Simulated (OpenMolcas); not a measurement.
Run report: V⁴⁺, multiconfigurational calculation

- system: V⁴⁺, among 6 point charges of −2.2 e at 1.82 Å, octahedron (Oh), whose field is part of the energies.
- method: state-averaged CASSCF, active space 1 electron in the shell 3d, basis ANO-RCC-VTZP, DKH2 scalar Hamiltonian, spin-orbit coupling by RASSI with atomic mean-field integrals (OpenMolcas)

## Key numbers

- outcome: converged
- energy of the lowest spin-free term: −960.06398 hartree
- energy of the lowest spin-orbit level: −960.06458 hartree
- largest spread among components of a term: 0.0 cm⁻¹
- hardware: 1 thread of Arm Neoverse V1, 24 GiB of memory available, shared host
- wall time: 1.9 s

## Notes

Limits: point charges lack covalency, field too small at true ligand charges.

## Input
```
&GATEWAY
Coord
1

V 0.0 0.0 0.0
Basis=ANO-RCC-VTZP
Group=XYZ
NoMove
AngMom=0.0 0.0 0.0
AMFI
XField
3 Angstrom 0
1.820000 0.000000 0.000000 -2.200000
0.000000 1.820000 0.000000 -2.200000
0.000000 0.000000 1.820000 -2.200000
&SEWARD
&RASSCF
FileOrb=start.orb
Symmetry=1
Spin=2
nActEl=1 0 0
Inactive=3 6
Ras2=5 0
CIRoot=5 5 1
SDav=5
CIMx=300
Iter=120 100
PrWF=0.3
OrbListing=Nothing
MaxOrb=0
>>> COPY $Project.JobIph JOB001
&RASSI
NrOfJobIphs=1 5
1 2 3 4 5
IphNames
JOB001
EJob
SpinOrbit
DIPRint=1.0
SOCoupling=1000.0
Subsets=2
Property=9
'ANGMOM' 1 'ANGMOM' 2 'ANGMOM' 3 'MLTPL  1' 1 'MLTPL  1' 2 'MLTPL  1' 3
'AMFI' 1 'AMFI' 2 'AMFI' 3
SOProperty=3
'ANGMOM' 1 'ANGMOM' 2 'ANGMOM' 3
```

The file start.orb holds starting orbitals from an earlier step. A driver script formed the levels outside the program, from RASSI's spin-orbit matrix and the active-space energies, averaged over the components of each term or state.

Launched with:
```bash
OMP_NUM_THREADS=1 MOLCAS_MEM=1689 MOLCAS_PROJECT=a pymolcas a.inp > a.log  # once for each step of the input, in one work folder
```

## Output (extracts)
```
--- SEWARD ---
Basis set label: V.ANO-RCC...6S5P3D2F1G.

      Electronic valence basis set:
      ------------------
      Associated Effective Charge  23.000000 au
      Associated Actual Charge     23.000000 au
      Nuclear Model: Point charge

      Shell  nPrim  nBasis  Cartesian Spherical Contaminant
         s      21       6        X
         p      15       5        X
         d      10       3                 X
         f       6       2                 X
         g       4       1                 X
                  Relativistic Douglas-Kroll-Hess integrals:
                    - DKH order of Hamiltonian: 2
                    - DKH order of Properties : 0
                  Atomic mean-field integrals
--- RASSCF ---
Wave function specifications:
      -----------------------------

      Number of closed shell electrons          18
      Number of electrons in active shells       1
      Max number of holes in RAS1 space          0
      Max nr of electrons in RAS3 space          0
      Number of inactive orbitals                9
      Number of active orbitals                  5
      Number of secondary orbitals              45
      Spin quantum number                      0.5
      State symmetry                             1
Orbital specifications:
      -----------------------

      Symmetry species                           1   2
                                                ag  au
      Frozen orbitals                            0   0
      Inactive orbitals                          3   6
      Active orbitals                            5   0
      RAS1 orbitals                              0   0
      RAS2 orbitals                              5   0
      RAS3 orbitals                              0   0
      Secondary orbitals                        22  23
      Deleted orbitals                           0   0
      Number of basis functions                 30  29
      Number of CSFs                             5
      Number of root(s) required                 5
      Iter CI   SX   CI       RASSCF       Energy    max ROT     max BLB   max BLB  Level Ln srch  Step   QN
          iter iter root      energy       change     param      element    value   shift minimum  type update
 Nr of preliminary CI iterations:   1
        1   1   10    0  -959.77987915    0.00E+00  -2.18E-01*   6  12 2 -5.31E-01*  0.88   0.00    SX    NO
        2   1    9    0  -960.03448547   -2.55E-01*  7.66E-02    6  15 2 -6.62E-02*  1.00   0.00    SX    NO
        3   1    9    0  -960.04880420   -1.43E-02*  3.00E-02    6  15 2 -2.46E-02*  1.02   0.00    SX    NO
        4   1    8    0  -960.05110082   -2.30E-03*  1.45E-02    6  15 2 -8.36E-03*  1.02   0.00    SX    NO
        5   1    8    0  -960.05151366   -4.13E-04*  1.05E-02    6  15 2 -2.84E-03*  1.03   1.76    LS   YES
        6   1    7    0  -960.05160829   -9.46E-05*  1.84E-03    6  15 2  1.20E-03*  1.03   1.05    QN   YES
        7   1    7    0  -960.05161302   -4.73E-06* -1.12E-03    6  15 2  4.84E-04*  1.03   1.61    LS   YES
        8   1    6    0  -960.05161382   -7.96E-07* -3.61E-04    3  12 2 -1.15E-04*  1.03   1.00    QN   YES
        9   1    5    0  -960.05161392   -1.02E-07* -4.62E-05    3   9 1  3.71E-05   1.03   1.09    QN   YES
       10   1    5    0  -960.05161392   -2.32E-09  -8.05E-06    3   9 1  1.06E-05   1.03   1.24    QN   YES
      Convergence after 10 iterations
       11   1    5    0  -960.05161392   -1.69E-10  -8.05E-06    4   7 2  1.43E-06   1.03   1.24    QN   YES
      Natural orbitals and occupation numbers for root  1
      sym 1:   1.000000  -0.000000   0.000000   0.000000   0.000000
      Natural orbitals and occupation numbers for root  2
      sym 1:   0.000000   1.000000   0.000000  -0.000000   0.000000
      Natural orbitals and occupation numbers for root  3
      sym 1:   0.000000   0.000000   0.000000   1.000000  -0.000000
::    RASSCF root number  1 Total energy:   -960.06397671
::    RASSCF root number  2 Total energy:   -960.06397671
::    RASSCF root number  3 Total energy:   -960.06397671
::    RASSCF root number  4 Total energy:   -960.03306973
::    RASSCF root number  5 Total energy:   -960.03306973
--- RASSI ---
SPIN-FREE ENERGIES:
  (Shifted by EMIN (a.u.) =       -960.0639767140)

 SF State       Relative EMIN(au)   Rel lowest level(eV)    D:o, cm**(-1)      L_eff

     1             0.0000000000        0.0000000000              0.0000         2.0
     2             0.0000000000        0.0000000000              0.0000         2.0
     3             0.0000000000        0.0000000000              0.0000         2.0
     4             0.0309069831        0.8410218537           6783.2987         2.0
     5             0.0309069831        0.8410218537           6783.2987         2.0
     Dipole printing threshold changed to   1.00000000E+00
Eigenvalues of complex Hamiltonian:
   -----------------------------------
  (Shifted by EMIN (a.u.) =       -960.0639767140)

 SO State       Relative EMIN(au)   Rel lowest level(eV)    D:o, cm**(-1)     J-value

     1            -0.0005983080        0.0000000000              0.0000         1.7
     2            -0.0005983080        0.0000000000              0.0000         1.7
     3            -0.0005983080        0.0000000000              0.0000         1.3
     4            -0.0005983080        0.0000000000              0.0000         1.2
     5             0.0010800382        0.0456701285            368.3544         2.0
     6             0.0010800382        0.0456701285            368.3544         2.0
     7             0.0309652720        0.8588887658           6927.4051         2.1
     8             0.0309652720        0.8588887658           6927.4051         2.1
     9             0.0309652720        0.8588887658           6927.4051         1.2
    10             0.0309652720        0.8588887658           6927.4051         1.2
Weights of the five most important spin-orbit-free states for each spin-orbit state.

 SO State  Total energy (au)           Spin-free states, spin, and weights
 -------------------------------------------------------------------------------------------------------
    1        -0.000598       3 0.5  0.6654    2 0.5  0.1665    1 0.5  0.1662    5 0.5  0.0014    4 0.5  0.0005
    2        -0.000598       3 0.5  0.6516    2 0.5  0.1997    1 0.5  0.1469    5 0.5  0.0014    4 0.5  0.0004
    3        -0.000598       1 0.5  0.5020    2 0.5  0.4961    4 0.5  0.0014    5 0.5  0.0005    3 0.5  0.0000
    4        -0.000598       1 0.5  0.5158    2 0.5  0.4685    3 0.5  0.0139    4 0.5  0.0014    5 0.5  0.0004
    5         0.001080       3 0.5  0.3333    2 0.5  0.3333    1 0.5  0.3333    4 0.5  0.0000    5 0.5  0.0000
    6         0.001080       3 0.5  0.3333    1 0.5  0.3333    2 0.5  0.3333    5 0.5  0.0000    4 0.5  0.0000
    7         0.030965       5 0.5  0.9982    2 0.5  0.0009    3 0.5  0.0009    1 0.5  0.0000    4 0.5  0.0000
    8         0.030965       5 0.5  0.9982    2 0.5  0.0009    3 0.5  0.0009    1 0.5  0.0000    4 0.5  0.0000
    9         0.030965       4 0.5  0.9982    1 0.5  0.0012    3 0.5  0.0003    2 0.5  0.0003    5 0.5  0.0000
   10         0.030965       4 0.5  0.9982    1 0.5  0.0012    3 0.5  0.0003    2 0.5  0.0003    5 0.5  0.0000
 -------------------------------------------------------------------------------------------------------
```

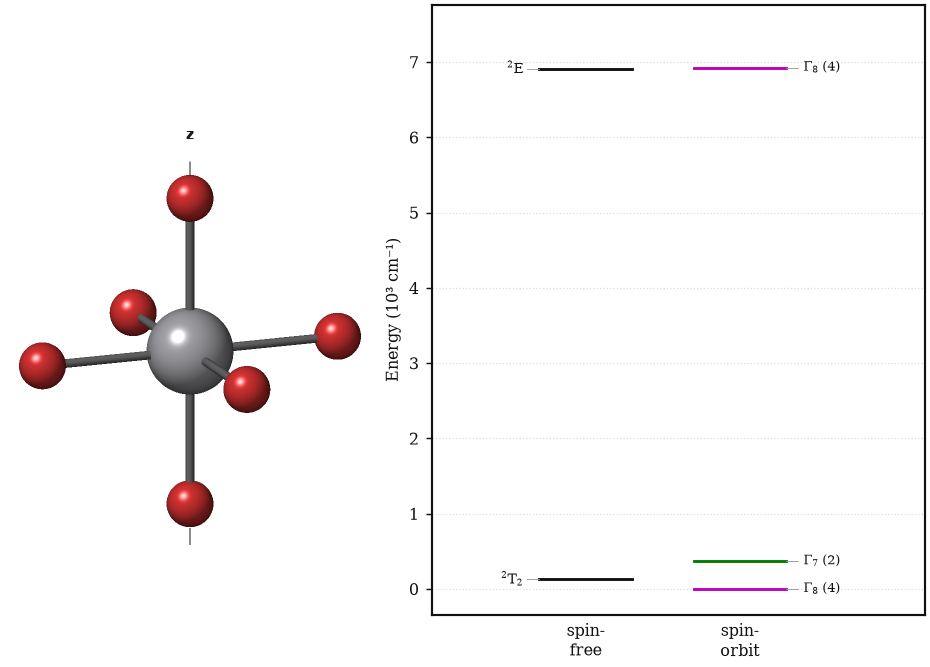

*V⁴⁺ (3d) among 6 point charges of −2.2 e at 1.82 Å, arranged as: octahedron (Oh), with its levels. Labels give the representation in O, Td, D4 or D3 as the site allows (double group for half-integer spin) where it could be assigned and, in brackets, the degeneracy; spin-free states, where drawn, share the zero of the spin-orbit levels.*

The ground level is Γ₈, 4-fold degenerate, 100 % from states of spin multiplicity 2. The next level lies at 368 cm⁻¹ (Γ₇). The lowest spin-free state is ²T₂, from the free-ion D term; of the same spin there follows at 6,780 cm⁻¹ (²E) above it. A ligand-field fit to the spin-free states gives |10Dq| = 6,780 cm⁻¹.
